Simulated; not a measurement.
# Fermi surface of V3Ru (Fm-3m)

Input

```yaml
crystal:
  lattice:
    - [0.0, 2.97668059, 2.97668059]
    - [2.97668059, 0.0, 2.97668059]
    - [2.97668059, 2.97668059, 0.0]
  atoms:
    - { symbol: V, position: [0.25, 0.25, 0.25] }
    - { symbol: V, position: [0.75, 0.75, 0.75] }
    - { symbol: V, position: [0.5, 0.5, 0.5] }
    - { symbol: Ru, position: [0.0, 0.0, 0.0] }
basis:
  ecutwfc: 420
kpoints:
  mp_grid: { grid: [12, 12, 12] }
hamiltonian:
  xc: lda
scf:
  occupations: { method: gaussian, width: 0.05 }
output:
  forces: true
  eigenvalues: true
  eigenstates:
    nscf_kmesh: { grid: [34, 34, 34] }
    top_band: c6
    de_dk: true
    localisation: true
  stress: true
checkpoint:
  write: ck
  compress: false
  write_wavefunctions: false
  write_every: 100000
```

Launched as:

```sh
dft run input.yaml --threads 1 --pin off --max-ram 3072MiB --backend cpu --events-out ev --progress --plain --runs-dir out
```

These are results of DFT LDA, scalar-relativistic, plane waves, PAW; levels and slopes on a dense k mesh at the converged density, not measurements. No spin polarisation. k mesh for the levels: 34×34×34. Cell and positions as given, without relaxation (residual pressure −12 GPa). Sheets, masses and frequencies are those of this strained cell. The cell comes from a database of computed structures, not from a measurement.

## 1. The sheets

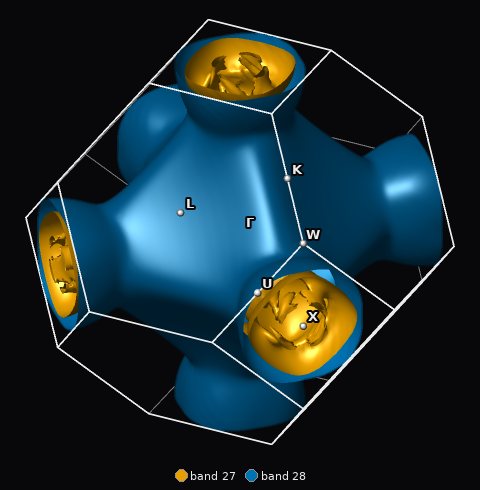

Fermi surface of this crystal. Each colour is one band. The brighter face of a sheet looks towards empty states.

Question: Summarise the topology of this Fermi surface.

Answer: Two bands cross the Fermi level; this is a three-dimensional metal. One further band (26) only grazes it, and is left out of the picture of the sheets.

Band 27: three hole pockets centred at X (each 2.9 % of the zone).
Band 28: one electron pocket centred at Γ (4.5 % of the zone) and a multiply connected open sheet, with filled and empty regions both running through the repeated zones in all directions (the band is filled at Γ and L and empty at X).
A pocket cut by a face of the zone is counted once with the part on the opposite face.

Question: What does the calculation give for N(E_F) and the Drude plasma frequency?

Answer: The density of states at the Fermi level is 2.2 states/eV per primitive cell. The intraband plasma frequency is 5.7 eV in all directions.

## 2. Cuts and bands

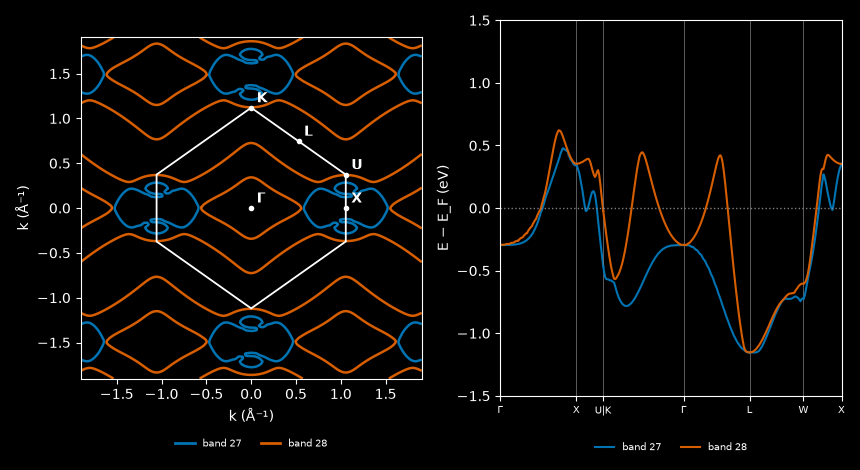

This crystal: cut through the Fermi surface in the plane through Γ, X and L, and the bands that cross the Fermi level.

Question: Give each band's level at the labelled points, in eV from the Fermi level.

Answer:
```tsv
band	Γ	X	L
band 27	−0.29	+0.35	−1.15
band 28	−0.29	+0.35	−1.15
```

Negative values are filled states.

## 3. Weight on the atoms

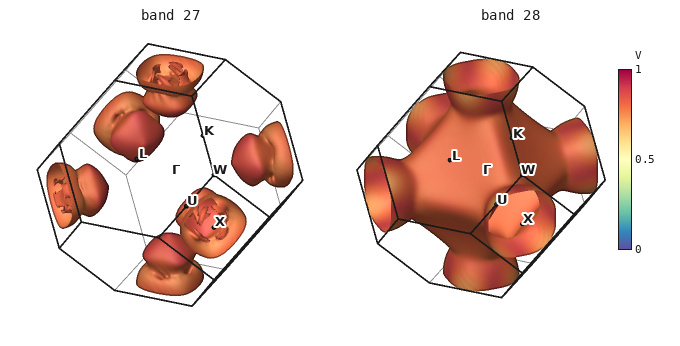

Fermi surface of this crystal, coloured by the weight of the states on V (Voronoi cells).

Question: How much V character do the sheets have, and what else?

Answer: Band 27: V (80 %) and Ru (20 %). Band 28: V (83 %) and Ru (17 %).

## 4. Speeds

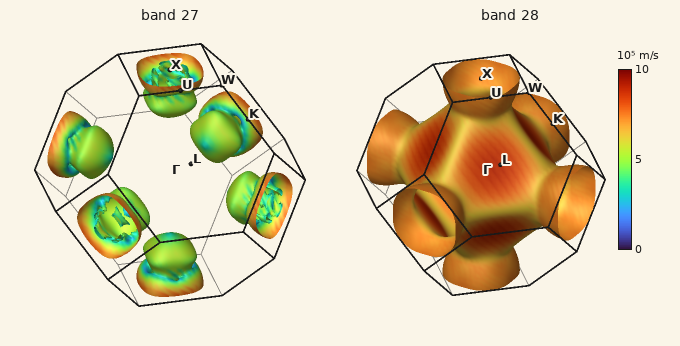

Fermi surface of this crystal, coloured by the Fermi speed.

Question: How fast are the electrons on each sheet?

Answer: Band 27: 2.9 to 7.6 × 10⁵ m/s over most of the sheet, 4.7 × 10⁵ m/s on average over states. Band 28: 2.9 to 8.7 × 10⁵ m/s over most of the sheet, 5.8 × 10⁵ m/s on average over states.

## 5. Nesting

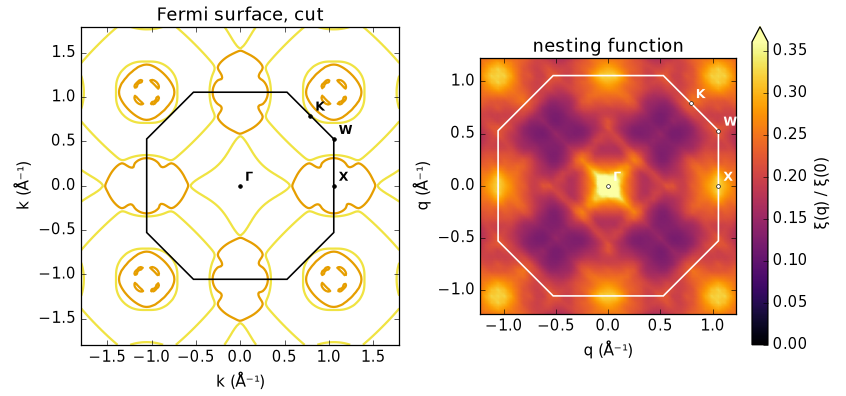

This crystal: a cut of the Fermi surface and the nesting function ξ(q) = Σ δ(ε_k) δ(ε_k+q) over all sheets (each δ a Gaussian as wide as the level changes between mesh points, at least 0.03 eV; heights depend on it), both in the plane through Γ, X and W.

Question: Where is the strongest nesting away from q = 0?

Answer: The highest maximum lies at X, at q = (0.00, −0.50, −0.50) in units of the primitive reciprocal vectors. It reaches 0.33 of the value at q = 0, against a mean of 0.16. A peak of ξ alone doesn't prove an instability there.

Spin-orbit coupling is left out; with Ru it can split, shift or remove sheets. A magnetic state wasn't tried and may lie lower. Necks and pockets thinner than about two mesh steps aren't resolved, so separate pockets may in truth be joined.

Cost: 54 s on 1 thread of Intel(R) Xeon(R) Platinum 8375C CPU @ 2.90GHz (Ice Lake) (shared host), peak memory 1.1 GiB.
